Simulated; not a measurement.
# Simulated XPS, UPS and emission spectra of CBrF3, part 3 of 4

What would valence photoemission of CBrF3 look like, and what sets its shape?

DFT, PBE, plane-wave PAW, default files, scalar-relativistic (the session's first sound run).

So far. Step 3 (With PBEsol): At this level the gap is 5.16 eV on the path. Step 3 (With PBEsol): On this path the gap is indirect, 5.16 eV, with the valence top between C2 and Y2 and the conduction bottom at Γ. The least direct gap is 5.21 eV.

## Step 4: With r²SCAN

This step: DFT, r2SCAN, plane-wave PAW, default files, scalar-relativistic.

The run is repeated with r²SCAN on the same cell, to see how much the levels hang on the functional.

input.yaml

```yaml
crystal:
  lattice:
    - [7.9616, 0.0, 0.0]
    - [0.0, 5.8533, 0.0]
    - [-3.0148630402, 0.0, 7.5675568613]
  atoms:
    - { symbol: Br, position: [0.6526, 0.6112, 0.2419] }
    - { symbol: Br, position: [0.3474, 0.1112, 0.2581] }
    - { symbol: Br, position: [0.3474, 0.3888, 0.7581] }
    - { symbol: Br, position: [0.6526, 0.8888, 0.7419] }
    - { symbol: F, position: [0.8255, 0.4452, 0.0408] }
    - { symbol: F, position: [0.1745, 0.9452, 0.4592] }
    - { symbol: F, position: [0.1745, 0.5548, 0.9592] }
    - { symbol: F, position: [0.8255, 0.0548, 0.5408] }
    - { symbol: F, position: [0.7244, 0.1859, 0.165] }
    - { symbol: F, position: [0.2756, 0.6859, 0.335] }
    - { symbol: F, position: [0.2756, 0.8141, 0.835] }
    - { symbol: F, position: [0.7244, 0.3141, 0.665] }
    - { symbol: F, position: [0.9601, 0.376, 0.3191] }
    - { symbol: F, position: [0.0399, 0.876, 0.1809] }
    - { symbol: F, position: [0.0399, 0.624, 0.6809] }
    - { symbol: F, position: [0.9601, 0.124, 0.8191] }
    - { symbol: C, position: [0.8023, 0.39, 0.1888] }
    - { symbol: C, position: [0.1977, 0.89, 0.3112] }
    - { symbol: C, position: [0.1977, 0.61, 0.8112] }
    - { symbol: C, position: [0.8023, 0.11, 0.6888] }
kpoints:
  mp_grid: { grid: [4, 4, 4] }
  band_path:
    path:
      - [0.0, 0.0, 0.0]
      - [0.0, 0.5, 0.0]
      - [0.0, 0.5, 0.5]
      - [0.0, 0.0, 0.5]
      - [0.0, 0.0, 0.0]
      - [-0.5, 0.0, 0.5]
      - [-0.5, 0.5, 0.5]
      - [0.0, 0.5, 0.0]
      - [-0.5, 0.5, 0.0]
      - [-0.5, 0.0, 0.0]
    npoints: 6
scf:
  occupations: { method: fermi_dirac, width: 0.02 }
  n_extra_bands: 40
hamiltonian:
  xc: r2scan
  pseudopotentials: { kind: paw }
output:
  forces: true
  stress: true
  dos:
    projected:
      site_lists:
        Br1: [0, 1, 2, 3]
        F5: [4, 5, 6, 7]
        F9: [8, 9, 10, 11]
        F13: [12, 13, 14, 15]
        C17: [16, 17, 18, 19]
    de: 0.05
    e_range: [-30, 12]
    nscf_kmesh: { grid: [6, 6, 6] }
  fatbands: true
```

Command:

```console
> dft run input.yaml --threads 2 --pin off --max-ram 6144MiB --backend cpu --events-out ev --progress --plain --runs-dir out
```

Numbers of over 12 decimals in the logs are rounded to 6 here.

What it wrote:

```text
[...]
Crystal: 20 atoms, lattice volume = 352.661 Å³
Basis set: ecut = 500 eV, 8943 PW (Γ), exchange–correlation on 240×180×240 points (64 copies of the dense FFT grid, shifted against one another)
Bands: 104, of which v1, the nominal top of the filled ones, is band 64 counted from 1 (63 counted from 0)
Symmetry: 4 space group operations
[...]
k-points: 30 of 64
[...]
SCF iter   1: F=—  HF=-21888.596795 eV  |F-HF|=—  |Δ(HF+E_count)|=         —  Δρ=9.56e-3  dr2=3.02e-1  dr2_τ=1.38e0  ethr=1.77e-3  ⟨swp⟩=6.3  Hψ=14546  notcnv=0  defer=474
[...]
SCF iter   7: F=-21888.828945 eV  HF=-21888.828945 eV  |F-HF|=2.07e-8  |Δ(HF+E_count)|=   1.98e-6  Δρ=4.63e-6  dr2=5.26e-8  dr2_τ=4.72e-9  ethr=7.81e-11  ⟨swp⟩=11.9  Hψ=21358  notcnv=0
SCF 1 converged in 7 iterations: F = -21888.828945 eV  dr2 = 5.26e-8
[...]
SCF converged after 7 iterations
Free energy (F): -21888.828945 eV
[...]
Internal energy: -21888.828945 eV  (E = F + TS)
E sigma→0 (E₀):  -21888.828945 eV
Fermi energy:    2.450364 eV
[...]
--- Forces (eV/Å), atoms counted from 1 ---
  atom   1  Br    -0.31818333     0.32611822     0.10816891
  atom   2  Br     0.31818333     0.32611822    -0.10816891
  atom   3  Br     0.31818333    -0.32611822    -0.10816891
  atom   4  Br    -0.31818333    -0.32611822     0.10816891
  atom   5  F      0.23725387     0.13170581    -0.07343247
  atom   6  F     -0.23725387     0.13170581     0.07343247
  atom   7  F     -0.23725387    -0.13170581     0.07343247
  atom   8  F      0.23725387    -0.13170581    -0.07343247
  atom   9  F     -0.15271660    -0.24621127     0.02290500
  atom  10  F      0.15271660    -0.24621127    -0.02290500
  atom  11  F      0.15271660     0.24621127    -0.02290500
  atom  12  F     -0.15271660     0.24621127     0.02290500
  atom  13  F      0.48490192     0.03705011     0.37174867
  atom  14  F     -0.48490192     0.03705011    -0.37174867
  atom  15  F     -0.48490192    -0.03705011    -0.37174867
  atom  16  F      0.48490192    -0.03705011     0.37174867
  atom  17  C     -0.22972286    -0.26161445    -0.42468020
  atom  18  C      0.22972286    -0.26161445     0.42468020
  atom  19  C      0.22972286     0.26161445     0.42468020
  atom  20  C     -0.22972286     0.26161445    -0.42468020
  max |Σ_I F_I| component: 1.67e-16 eV/Å
--- Stress (GPa, compression-positive) ---
        2.272071      -0.000000       0.195508
       -0.000000       1.704386       0.000000
        0.195508       0.000000       1.216530
  P = ⅓ Tr σ = 1.7310 GPa (17.310 kbar)
--- Band table (eV; the first three rows and the last of 30) ---
  k-point 0: bands = [... 60 lower, -0.6236, -0.5359, -0.4708, -0.4686, 5.2651, 5.5901, 5.8845, 5.9713, ... 36 higher]
  k-point 1: bands = [... 60 lower, -0.5867, -0.5627, -0.5353, -0.4374, 5.2982, 5.5250, 5.9292, 5.9788, ... 36 higher]
  k-point 2: bands = [... 60 lower, -0.5904, -0.5904, -0.4771, -0.4771, 5.3960, 5.3960, 5.9779, 5.9779, ... 36 higher]
  k-point 29: bands = [... 60 lower, -0.6822, -0.6822, -0.5226, -0.5226, 5.5895, 5.5895, 5.7747, 5.7747, ... 36 higher]
```

Wall time 6 min (2 threads of Arm Neoverse V1, shared host); peak memory 2.3 GiB; 12 min of CPU time.

Numbers from this step:

```
free energy                                    : -21888.8289 eV
Fermi energy                                   : 2.450 eV
pressure                                       : 1.731 GPa
gap on the k-mesh                              : 5.677 eV
share of occupied states in no projected shell : 0.0073 of the occupied states in the window
gap on the path                                : 5.667 eV
least direct gap on the path                   : 5.718 eV
valence top on path                            : 0.0096 eV
```

Electronic bands along the path, in eV, zero at the valence-band maximum; v1 is the highest filled band, c1 the lowest empty one:

```csv
point,v4,v3,v2,v1,c1,c2
Γ,-0.21,-0.12,-0.06,-0.06,5.68,6.00
Z,-0.32,-0.32,-0.02,-0.02,6.08,6.08
D,-0.31,-0.31,-0.15,-0.15,6.08,6.08
B,-0.18,-0.18,-0.07,-0.07,5.81,5.81
Γ,-0.21,-0.12,-0.06,-0.06,5.68,6.00
A,-0.16,-0.16,-0.07,-0.07,5.91,5.91
E,-0.27,-0.27,-0.11,-0.11,6.00,6.00
Z,-0.32,-0.32,-0.02,-0.02,6.08,6.08
C2,-0.32,-0.32,0.00,0.00,6.03,6.03
Y2,-0.27,-0.12,-0.10,-0.08,5.77,6.08
```

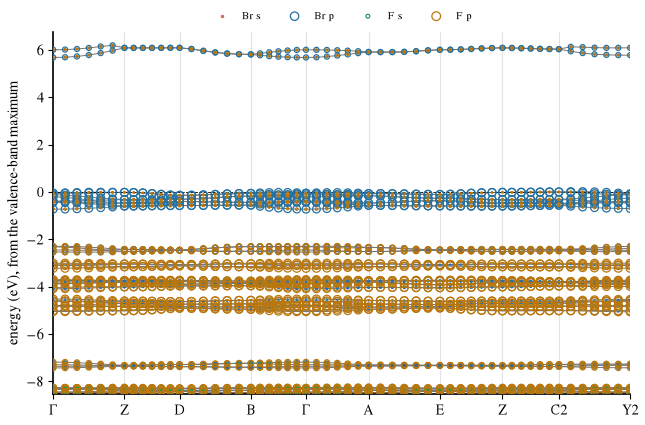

Electronic bands along the path; dots are coloured as in the legend, and their area grows with the weight.

The DOS has structure finer than the step of the table below, so its rows give means over 2.5 eV, whole bins alone (the curve runs from -27.1 to 14.7 eV). Peaks (eV: height): total -25.71: 78.7, -25.51: 80, -8.31: 90.5, -3.81: 71.5; F 2p -8.31: 64.3, -4.81: 43.7, -3.81: 68.5, -3.11: 43.5; Br 4p -2.51: 16.0, -0.41: 33.7, -0.11: 22.8, 6.39: 8.39; C 2p -25.71: 12.6, -25.51: 12.3, -8.31: 15.7, -7.31: 8.94; F 2s -25.71: 64.4, -25.51: 66.2, -10.81: 9.16, -8.31: 8.33.

Table of DOS by E, zero at the valence-band maximum; means over each step; values in states/eV/cell:

```csv
E (eV),total,F 2p,Br 4p,C 2p,F 2s,Br 4s,C 2s
-25.0,6.40,0.0967,0.00121,1.00,5.27,4.0e-5,0.00127
-22.5,0,0,0,0,0,0,0
-20.0,0,0,0,0,0,0,0
-17.5,0,0,0,0,0,0,0
-15.0,3.20,0.153,0.0487,0.487,0.113,2.12,0.259
-12.5,0,0,0,0,0,0,0
-10.0,3.20,1.73,0.0429,0.0517,0.610,0.355,0.361
-7.5,9.60,6.09,0.474,1.75,0.599,0.469,0.0564
-5.0,11.5,11.1,0.236,0.0302,0.00633,0.00422,0.00328
-2.5,7.73,6.07,1.33,0.157,0.00332,0.0431,0.0707
0.0,6.40,0.359,5.95,0.0566,0.0106,0.00650,0.00403
2.5,0,0,0,0,0,0,0
5.0,1.88,0.134,0.740,0.357,0.00122,0.0841,0.298
7.5,1.77,0.122,0.511,0.308,0.0131,0.0708,0.287
10.0,9.54,1.11,0.141,3.06,0.377,0.00977,0.243
12.5,11.8,1.01,0.0578,1.26,0.245,0.0169,0.732
```

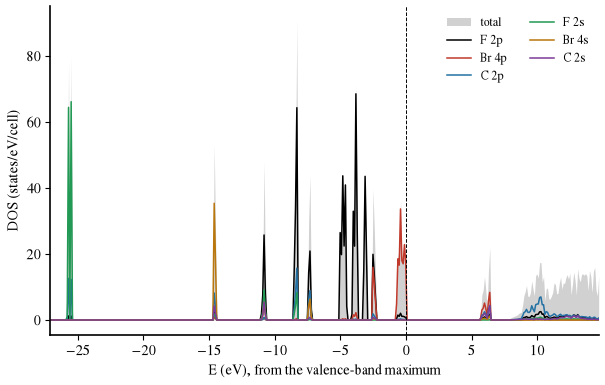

DOS, plotted against E.

Maxima picked by a test of local sharpness, so broad peaks and shoulders can be missing; peaks within 0.45 eV of a curve's cut are left out. Valence peaks, by row, the first 40 of 50 rows:

```csv
photon energy (eV),binding energy (eV),height (% of the maximum within 13 eV),main shell,its share (%)
21.2,8.336,39.49,F 2p,63.57
21.2,7.336,28.72,F 2p,36.14
21.2,4.786,32.65,F 2p,96.95
21.2,3.786,49.38,F 2p,89.73
21.2,3.086,31.54,F 2p,96.21
21.2,2.436,53.52,Br 4p,65.48
21.2,0.4362,100,Br 4p,97.12
21.2,0.0862,87.89,Br 4p,97.92
40.8,25.64,9.446,F 2s,61.64
40.8,14.59,6.406,C 2p,40.07
40.8,10.79,22.46,F 2p,82.88
40.8,8.336,65.89,F 2p,85.29
40.8,7.336,30.52,F 2p,76.12
40.8,4.786,71.06,F 2p,99.72
40.8,3.786,100,F 2p,99.2
40.8,3.086,68.15,F 2p,99.7
40.8,2.486,40.03,F 2p,84.73
40.8,0.4362,15.42,Br 4p,66.06
40.8,0.0862,12.39,Br 4p,72.89
400,25.64,113.1,F 2s,99.13
400,14.59,38.78,Br 4s,75.14
400,10.79,56.15,F 2s,47.46
400,8.336,85.91,F 2p,63.27
400,7.336,42.84,F 2p,52.45
400,4.786,69.7,F 2p,98.32
400,3.786,100,F 2p,95.94
400,3.086,66.8,F 2p,98.37
400,2.436,63.92,F 2p,51.17
400,0.4362,81.88,Br 4p,93.23
400,0.0862,71.1,Br 4p,95.15
1487,25.64,71.74,F 2s,99.79
1487,14.59,48.71,Br 4s,89.82
1487,10.79,31.17,F 2s,54.59
1487,8.336,27.11,F 2s,69.28
1487,7.336,28.43,Br 4s,53.55
1487,4.786,10.03,F 2p,87.37
1487,3.836,17.33,F 2p,69.37
1487,3.086,9.688,F 2p,86.75
1487,2.436,42.79,Br 4p,83.22
1487,0.4362,100,Br 4p,98.66
```

Spectra as before, but with a recipe of its own (widths, and in some runs the light), which changes peak heights and what is resolved: Gaussian 0.1 eV, Lorentzian 0.05 eV plus 0.03 times the binding energy, linear light, analyser at 0°, Fermi edge at 77 K; some photon energies differ too.

The two runs compared:

```csv
quantity,this run,base run,difference
gap on the path (eV),5.6671,5.1807,0.486
least direct gap on the path (eV),5.7181,5.2323,0.486
gap on the k-mesh (eV),5.6767,5.1902,0.487
```

One result that differs is the gap on the path, 5.67 eV against 5.18 eV.

At this level the gap is 5.67 eV on the path.

## Step 5: A coarser DOS mesh

This step: DFT, PBE, plane-wave PAW, default files, scalar-relativistic.

A coarser mesh is cheaper; this run shows what it does to the DOS.

Edit input.yaml of step 4 so:

```diff
@@ -28,15 +28,2 @@
   mp_grid: { grid: [4, 4, 4] }
-  band_path:
-    path:
-      - [0.0, 0.0, 0.0]
-      - [0.0, 0.5, 0.0]
-      - [0.0, 0.5, 0.5]
-      - [0.0, 0.0, 0.5]
-      - [0.0, 0.0, 0.0]
-      - [-0.5, 0.0, 0.5]
-      - [-0.5, 0.5, 0.5]
-      - [0.0, 0.5, 0.0]
-      - [-0.5, 0.5, 0.0]
-      - [-0.5, 0.0, 0.0]
-    npoints: 6
 scf:
@@ -45,3 +32,3 @@
 hamiltonian:
-  xc: r2scan
+  xc: pbe
   pseudopotentials: { kind: paw }
@@ -60,3 +47,2 @@
     e_range: [-30, 12]
-    nscf_kmesh: { grid: [6, 6, 6] }
-  fatbands: true
+    nscf_kmesh: { grid: [2, 2, 2] }
```

What it wrote:

```text
[...]
Crystal: 20 atoms, lattice volume = 352.661 Å³
Basis set: ecut = 420 eV, 6897 PW (Γ), exchange–correlation on 108×80×120 points (8 copies of the dense FFT grid, shifted against one another)
Bands: 104, of which v1, the nominal top of the filled ones, is band 64 counted from 1 (63 counted from 0)
Symmetry: 4 space group operations
[...]
k-points: 30 of 64
[...]
SCF iter   1: F=—  HF=-21829.868686 eV  |F-HF|=—  |Δ(HF+E_count)|=         —  Δρ=3.02e-3  dr2=3.86e-2  ethr=1.77e-3  ⟨swp⟩=7.0  Hψ=15724  notcnv=0  defer=164
[...]
SCF iter   8: F=-21829.864482 eV  HF=-21829.864482 eV  |F-HF|=5.06e-9  |Δ(HF+E_count)|=   1.31e-7  Δρ=1.22e-6  dr2=5.22e-9  ethr=7.81e-11  ⟨swp⟩=12.2  Hψ=17876  notcnv=0
SCF 1 converged in 8 iterations: F = -21829.864482 eV  dr2 = 5.22e-9
[...]
SCF converged after 8 iterations
Free energy (F): -21829.864482 eV
[...]
Internal energy: -21829.864482 eV  (E = F + TS)
E sigma→0 (E₀):  -21829.864482 eV
Fermi energy:    2.661794 eV
[...]
--- Forces (eV/Å), atoms counted from 1 ---
  atom   1  Br    -0.48787815     0.48730250     0.16149072
  atom   2  Br     0.48787815     0.48730250    -0.16149072
  atom   3  Br     0.48787815    -0.48730250    -0.16149072
  atom   4  Br    -0.48787815    -0.48730250     0.16149072
  atom   5  F      0.48548320     0.30684128    -0.55435992
  atom   6  F     -0.48548320     0.30684128     0.55435992
  atom   7  F     -0.48548320    -0.30684128     0.55435992
  atom   8  F      0.48548320    -0.30684128    -0.55435992
  atom   9  F     -0.42340323    -0.76501050    -0.06810196
  atom  10  F      0.42340323    -0.76501050     0.06810196
  atom  11  F      0.42340323     0.76501050     0.06810196
  atom  12  F     -0.42340323     0.76501050    -0.06810196
  atom  13  F      0.83620620     0.02679482     0.81863853
  atom  14  F     -0.83620620     0.02679482    -0.81863853
  atom  15  F     -0.83620620    -0.02679482    -0.81863853
  atom  16  F      0.83620620    -0.02679482     0.81863853
  atom  17  C     -0.41416193    -0.04499970    -0.35199155
  atom  18  C      0.41416193    -0.04499970     0.35199155
  atom  19  C      0.41416193     0.04499970     0.35199155
  atom  20  C     -0.41416193     0.04499970    -0.35199155
  max |Σ_I F_I| component: 1.67e-16 eV/Å
--- Stress (GPa, compression-positive) ---
        4.823811      -0.000000       0.320753
       -0.000000       4.296457       0.000000
        0.320752       0.000000       4.099856
  P = ⅓ Tr σ = 4.4067 GPa (44.067 kbar)
--- Band table (eV; the first three rows and the last of 30) ---
  k-point 0: bands = [... 60 lower, -0.1611, -0.0807, -0.0170, -0.0125, 5.2338, 5.5460, 5.7646, 5.8924, ... 36 higher]
  k-point 1: bands = [... 60 lower, -0.1260, -0.1052, -0.0799, 0.0165, 5.2662, 5.4844, 5.8216, 5.8973, ... 36 higher]
  k-point 2: bands = [... 60 lower, -0.1313, -0.1313, -0.0220, -0.0220, 5.3611, 5.3611, 5.8875, 5.8875, ... 36 higher]
  k-point 29: bands = [... 60 lower, -0.2229, -0.2229, -0.0677, -0.0677, 5.5288, 5.5288, 5.7175, 5.7175, ... 36 higher]
```

Run time: 53 s. Hardware: 2 threads; peak memory 1.1 GiB.

This step gave:

* free energy: -21829.8645 eV
* Fermi energy: 2.662 eV
* pressure: 4.407 GPa
* gap on the k-mesh: 5.190 eV
* share of occupied states in no projected shell: 0.0068 of the occupied states in the window

Side by side:

```csv
quantity,this run,base run,difference
gap on the k-mesh (eV),5.1902,5.1902,-8.9e-16
```

(Part 3 of 4 ends here.)

[Logs are printed without paths, hosts, clocks, repeated set-up lines and the standing remarks that a program may print on its own settings, such as how far it seeks lower states.]

[Hosts, paths, dates, database ids (printed as entryN), source tags and the programs' standing remarks are cut or masked in the printed files.]

[Maps of the electrostatic potential energy from the program leave out the sawtooth potential of an applied field or a dipole correction, so their vacuum need not be flat; work functions include it.]

[Peak lists hold at most the 14 tallest peaks of each spectrum; further lines can be left out.]
